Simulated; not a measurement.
# ScPt: one change and its effect

System: ScPt (P4mm, 2 atoms in the cell).
Method of run A: DFT PBEsol, scalar-relativistic, plane waves, PAW, no spin polarisation.

The structure derives from an entry of the Crystallography Open Database. Text and figures count atoms from 1; the logs count them from 0 in places.

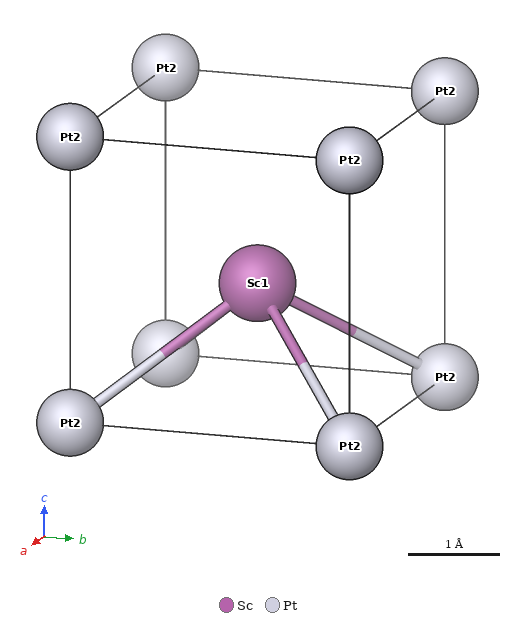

Figure 1. The structure (ball-and-stick view of the cell of the calculation, seen slightly off an axis; atoms are numbered from 1 in the order of the input). An atom can appear more than once, as a periodic image. Near neighbours in the periodic cell (some may lie outside the picture): Sc has 4 Pt at 2.67 Å; Pt has 4 Sc at 2.67 Å.

## Input file, run A
```yaml
crystal:
  lattice:
    - [3.27, 0.0, 0.0]
    - [0.0, 3.27, 0.0]
    - [0.0, 0.0, 3.27]
  atoms:
    - { symbol: Sc, position: [0.5, 0.5, 0.4082568807] }
    - { symbol: Pt, position: [0.0, 0.0, 0.0] }
basis:
  ecutwfc: 420
kpoints:
  mp_grid: { grid: [14, 14, 14] }
hamiltonian:
  xc: pbesol
scf:
  occupations: { method: gaussian, width: 0.15 }
output:
  forces: true
  stress: true
  eigenvalues: true
```

Launched with:
```bash
dft run input.yaml --threads 1 --pin off --max-ram 2560MiB --backend cpu --events-out ev --progress --plain --runs-dir out
```

Hardware: 1 thread of Arm Neoverse V2, 24 GiB of memory available, shared host.

## Output, shortened to warnings, some set-up lines, iterations and results (run A)
```
Basis set: ecut = 420 eV, 691 PW (Γ), exchange–correlation on 48×48×48 points (8 copies of the dense FFT grid, shifted against one another)
Symmetry: 8 space group operations
k-points: 288 of 2744 (time reversal used)
Initial density: superposition of atomic densities (neutral atoms: chi_scale 0, normalization atom), corrected by the library's trained network
[...]
SCF iter   1: F=—  HF=-14497.448335 eV  |F-HF|=—  |Δ(HF+E_count)|=         —  Δρ=7.22e-3  dr2=1.97e-2  ethr=1.77e-3  ⟨swp⟩=4.2  Hψ=21368  notcnv=0
SCF iter   2: F=—  HF=-14497.444719 eV  |F-HF|=—  |Δ(HF+E_count)|=   3.62e-3  Δρ=3.73e-3  dr2=5.44e-3  ethr=6.81e-5  ⟨swp⟩=1.3  Hψ=7957  notcnv=0
SCF iter   3: F=—  HF=-14497.443272 eV  |F-HF|=—  |Δ(HF+E_count)|=   1.45e-3  Δρ=3.28e-4  dr2=2.97e-5  ethr=1.88e-5  ⟨swp⟩=2.0  Hψ=7299  notcnv=0
SCF iter   4: F=—  HF=-14497.443279 eV  |F-HF|=—  |Δ(HF+E_count)|=   7.17e-6  Δρ=8.27e-5  dr2=3.25e-6  ethr=1.02e-7  ⟨swp⟩=2.1  Hψ=8160  notcnv=0
SCF iter   5: F=—  HF=-14497.443278 eV  |F-HF|=—  |Δ(HF+E_count)|=   1.06e-6  Δρ=2.12e-5  dr2=2.36e-7  ethr=1.12e-8  ⟨swp⟩=2.0  Hψ=8084  notcnv=0
SCF iter   6: F=-14497.443278 eV  HF=-14497.443278 eV  |F-HF|=3.06e-9  |Δ(HF+E_count)|=   4.97e-8  Δρ=4.53e-6  dr2=6.15e-9  ethr=3.45e-10  ⟨swp⟩=4.7  Hψ=18201  notcnv=0
SCF 1 converged in 6 iterations: F = -14497.443278 eV  dr2 = 6.15e-9
SCF converged after 6 iterations
Free energy (F): -14497.443278 eV
Harris-Foulkes:  -14497.443278 eV  (|F-HF|=3.06e-9)
Internal energy: -14497.431181 eV  (E = F + TS)
E sigma→0 (E₀):  -14497.437230 eV
Entropy (-TS):   -0.012097 eV (-6.049 meV/atom)
Fermi energy:    17.013766 eV
--- Per-component energies (eV) ---
  E_band       = -335.998035
  E_kinetic    = 903.003972
  E_local      = -2532.444543  (includes V_loc(G=0)·N_el)
  E_nonlocal   = 285.103137
  E_hartree    = 925.275900
  E_xc         = -365.980257
  E_vxc        = -433.977239  (∫ρ·V_xc dr)
  E_paw        = -10248.619745  (= ΣΔE_a)
  E_vpaw       = -408.234120  (= ΣTr[D̂ρ^β])
  E_aug_tail   = 0.000205  (compensation charges beyond the density's cutoff)
  E_ewald      = -3464.185856
  E_core_change = 0.416006  (= ΣΔE_core)
  E_smearing   = -0.012097  (= −TS)
  E_closure    = 0.000000  (closes the sum)
  Σ components = -14497.443278   (vs F -14497.443278, Δ=0.00e0)
--- Forces (eV/Å), atoms counted from 1 ---
  atom   1  Sc    -0.00000000     0.00000000     1.17188629
  atom   2  Pt    -0.00000000     0.00000000    -1.17185806
  max |Σ_I F_I| component: 2.82e-5 eV/Å
--- Stress (GPa, compression-positive) ---
        2.953946       0.000000      -0.000000
        0.000000       2.953946       0.000000
        0.000000       0.000000       1.392726
  P = ⅓ Tr σ = 2.4335 GPa (24.335 kbar)
```

Run B used a changed input.

## The two runs side by side

```csv
quantity,run A,run B
outcome,converged,converged
free energy per atom (eV),−7248.7216,−7248.7636
"energy per atom, smearing taken to zero (eV)",−7248.7186,−7248.7608
gap on the mesh (eV),0.00,0.00
pressure (GPa),2.43,0.63
largest force (eV/Å),1.172,0.820
SCF iterations,6,6
irreducible k-points,288,744
plane waves at Γ,691,691
wall time (shared host),11 s,32 s
```

What was changed in the input?

The change (lines with − go, lines with + come):
```diff
-    - { symbol: Sc, position: [0.5, 0.5, 0.4082568807] }
+    - { symbol: Sc, position: [0.4675639091, 0.4675639091, 0.4541284404] }
```

With the same functional and potentials, run B lies 42.0 meV per atom lower. The pressure goes from 2.43 to 0.63 GPa. The largest force goes from 1.172 to 0.820 eV/Å. The number of SCF iterations is the same. The irreducible k-points go from 288 to 744. On the same kind of shared host run B took about 2.9 times as long.

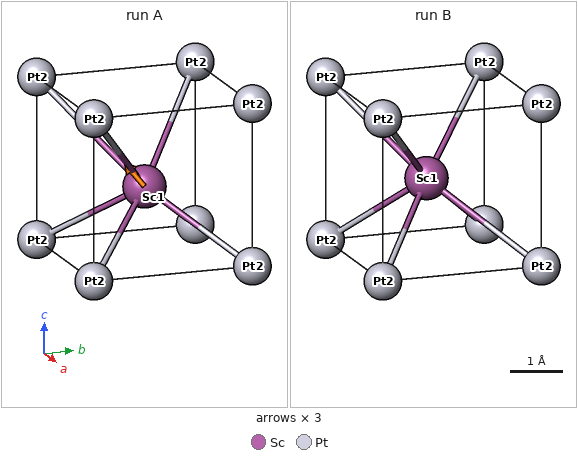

Figure 2. The two input geometries at one scale (ball-and-stick view of the cell of the calculation, seen slightly off an axis). The orange arrows on the first give the shifts of the atoms relative to the cell, magnified 3 times. Sc1 moves most: 0.21 Å. Pt stays in place. The lattice vectors keep their values. Among the contacts that change: Sc1–Pt2 3.015 → 2.804 Å.

## Output, shortened to warnings, some set-up lines, iterations and results (run B)
```
Basis set: ecut = 420 eV, 691 PW (Γ), exchange–correlation on 48×48×48 points (8 copies of the dense FFT grid, shifted against one another)
Symmetry: 2 space group operations
k-points: 744 of 2744 (time reversal used)
Initial density: superposition of atomic densities (neutral atoms: chi_scale 0, normalization atom), corrected by the library's trained network
[...]
SCF iter   1: F=—  HF=-14497.532281 eV  |F-HF|=—  |Δ(HF+E_count)|=         —  Δρ=7.21e-3  dr2=1.99e-2  ethr=1.77e-3  ⟨swp⟩=4.1  Hψ=55166  notcnv=0
SCF iter   2: F=—  HF=-14497.528668 eV  |F-HF|=—  |Δ(HF+E_count)|=   3.61e-3  Δρ=3.73e-3  dr2=5.49e-3  ethr=6.87e-5  ⟨swp⟩=1.3  Hψ=20767  notcnv=0
SCF iter   3: F=—  HF=-14497.527222 eV  |F-HF|=—  |Δ(HF+E_count)|=   1.45e-3  Δρ=3.24e-4  dr2=2.97e-5  ethr=1.89e-5  ⟨swp⟩=2.0  Hψ=18504  notcnv=0
SCF iter   4: F=—  HF=-14497.527225 eV  |F-HF|=—  |Δ(HF+E_count)|=   2.94e-6  Δρ=5.38e-5  dr2=1.11e-6  ethr=1.02e-7  ⟨swp⟩=2.4  Hψ=22639  notcnv=0
SCF iter   5: F=—  HF=-14497.527225 eV  |F-HF|=—  |Δ(HF+E_count)|=   2.52e-7  Δρ=2.17e-5  dr2=2.52e-7  ethr=3.84e-9  ⟨swp⟩=2.0  Hψ=21083  notcnv=0
SCF iter   6: F=-14497.527225 eV  HF=-14497.527225 eV  |F-HF|=4.57e-9  |Δ(HF+E_count)|=   7.93e-8  Δρ=4.76e-6  dr2=6.20e-9  ethr=3.45e-10  ⟨swp⟩=4.8  Hψ=47298  notcnv=0
SCF 1 converged in 6 iterations: F = -14497.527225 eV  dr2 = 6.20e-9
SCF converged after 6 iterations
Free energy (F): -14497.527225 eV
Harris-Foulkes:  -14497.527225 eV  (|F-HF|=4.57e-9)
Internal energy: -14497.515868 eV  (E = F + TS)
E sigma→0 (E₀):  -14497.521547 eV
Entropy (-TS):   -0.011356 eV (-5.678 meV/atom)
Fermi energy:    17.022766 eV
--- Per-component energies (eV) ---
  E_band       = -335.749221
  E_kinetic    = 902.315739
  E_local      = -2517.584477  (includes V_loc(G=0)·N_el)
  E_nonlocal   = 284.843760
  E_hartree    = 918.196498
  E_xc         = -365.819120
  E_vxc        = -433.762652  (∫ρ·V_xc dr)
  E_paw        = -10248.449313  (= ΣΔE_a)
  E_vpaw       = -407.953912  (= ΣTr[D̂ρ^β])
  E_aug_tail   = 0.000194  (compensation charges beyond the density's cutoff)
  E_ewald      = -3471.435155
  E_core_change = 0.416006  (= ΣΔE_core)
  E_smearing   = -0.011356  (= −TS)
  E_closure    = -0.000000  (closes the sum)
  Σ components = -14497.527225   (vs F -14497.527225, Δ=0.00e0)
--- Forces (eV/Å), atoms counted from 1 ---
  atom   1  Sc     0.41336796     0.41336796     0.57494901
  atom   2  Pt    -0.41336426    -0.41336426    -0.57497119
  max |Σ_I F_I| component: 2.22e-5 eV/Å
--- Stress (GPa, compression-positive) ---
        0.685625       0.672293       0.910185
        0.672293       0.685625       0.910185
        0.910185       0.910185       0.506127
  P = ⅓ Tr σ = 0.6258 GPa (6.258 kbar)
```

For both runs: Spin–orbit coupling is left out, which matters for Pt.
